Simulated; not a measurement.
**Single-point calculation, with input and output: C2H5BSi**

System: C2H5BSi.
Method: RHF-CCSD(T), frozen core/def2-TZVPP.

The geometry comes from this level: PBE0-D4/def2-TZVP.

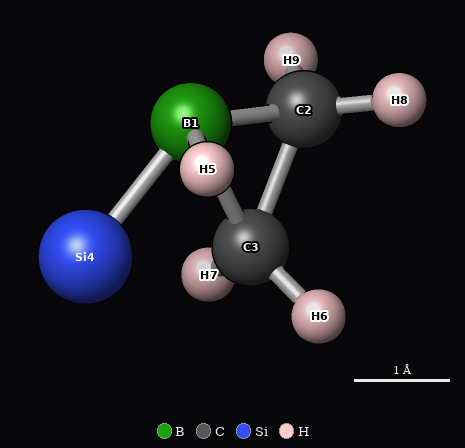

The input geometry (ball-and-stick view, seen at a tilt; atoms are numbered from 1 in the order of the input). Bond lengths as drawn: B–C 1.52 to 1.72 Å, B–H 1.31 Å, B–Si 1.82 Å, C–C 1.55 Å and C–H 1.08 to 1.09 Å.

## The input
```yaml
crystal:
  periodic: [false, false, false]
  atoms:
    - {symbol: B, position_ang: [-0.143674, -0.075528, -1.090564]}
    - {symbol: C, position_ang: [-0.566626, -0.731868, 0.208144]}
    - {symbol: C, position_ang: [0.253144, 0.563593, 0.454984]}
    - {symbol: Si, position_ang: [0.743528, 1.478458, -1.440207]}
    - {symbol: H, position_ang: [1.062518, -0.277556, -1.550862]}
    - {symbol: H, position_ang: [1.188677, 0.382762, 0.974331]}
    - {symbol: H, position_ang: [-0.335709, 1.362694, 0.900337]}
    - {symbol: H, position_ang: [-0.087625, -1.642469, 0.552470]}
    - {symbol: H, position_ang: [-1.607556, -0.660827, 0.506638]}
basis:
  gaussian: {orbitals: def2-TZVPP}
correlation: {method: ccsd_t}
```

Hardware: 2 threads of Arm Neoverse V2, 23 GiB of memory available, shared host.

Run as:
```bash
dft run in.yaml --threads 2 --pin off --events-out ev --progress --plain --max-ram 4352MiB
```

## The program's output
```
Functional definition: HF
  name "HF"
  cite "Fock, Z. Phys. 61, 126 (1930) doi:10.1007/BF01340294"
  parent pbe
  exchange = exact_x
  correlation = 0
1195 factors; integrals over basis functions are off by at most 1.0e-3 eV
mean field evaluation 1: about -10667.9641 eV, gradient 3.6e1 eV
mean field evaluation 2: about -10668.2306 eV, gradient 3.6e1 eV
mean field evaluation 4: about -10672.0746 eV, gradient 4.0e0 eV
mean field evaluation 8: about -10672.1623 eV, gradient 2.7e-1 eV
mean field evaluation 16: about -10672.1632 eV, gradient 2.4e-6 eV
mean field -10672.16323846 eV, -392.1947651614 hartree, gradient 2.4e-6 eV, S^2 0.000000; 0 other end points of the search recorded, 0 dependent functions left out
8 core orbitals not correlated: weight in the atoms' cores, before any rotation towards them, 1.000 or more for the frozen orbitals, at most 0.000 for the correlated occupied ones
reference -10672.16323846 eV, -392.1947651614 hartree; 10, 10 occupied and 187, 187 virtual orbitals, 1195 factors
second order -15.24630806 eV of doubles, -0.00000000 eV of singles
cycle   1  -15.68750868 eV  change   -4.4e-1 eV  update   9.5e-2
cycle   2  -16.13066619 eV  change   -4.4e-1 eV  update   2.9e-2
cycle   3  -16.20438312 eV  change   -7.4e-2 eV  update   1.3e-2
cycle   4  -16.19834107 eV  change    6.0e-3 eV  update   3.6e-3
cycle   5  -16.19831111 eV  change    3.0e-5 eV  update   1.7e-3
cycle   6  -16.19826132 eV  change    5.0e-5 eV  update   6.5e-4
cycle   7  -16.19804470 eV  change    2.2e-4 eV  update   2.8e-4
cycle   8  -16.19812969 eV  change   -8.5e-5 eV  update   1.2e-4
cycle   9  -16.19815017 eV  change   -2.0e-5 eV  update   4.9e-5
cycle  10  -16.19811711 eV  change    3.3e-5 eV  update   2.3e-5
cycle  11  -16.19813442 eV  change   -1.7e-5 eV  update   1.1e-5
```

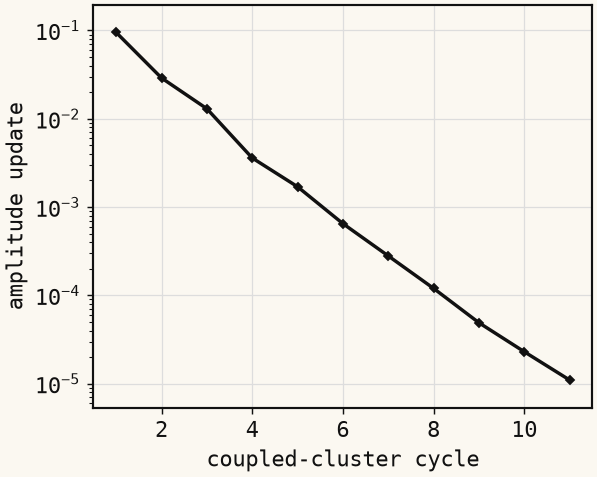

Convergence of the coupled-cluster equations: amplitude update against the coupled-cluster cycle. The residual falls at every step.

```
perturbative correction -0.82377934 eV, -0.0302733323 hartree
Total energy: -10689.18515222 eV, -392.8203089542 hartree
```

## Key numbers

- outcome: converged
- total energy: −10689.1852 eV
- mean-field energy: −10672.1632 eV
- CCSD correlation: −16.1981 eV
- (T) correction: −0.8238 eV
- T1 diagnostic: 0.013
- SCF solution under orbital rotations: stable
- wall time: 48 s (CPU time 95 s)
- peak memory: 2.6 GiB
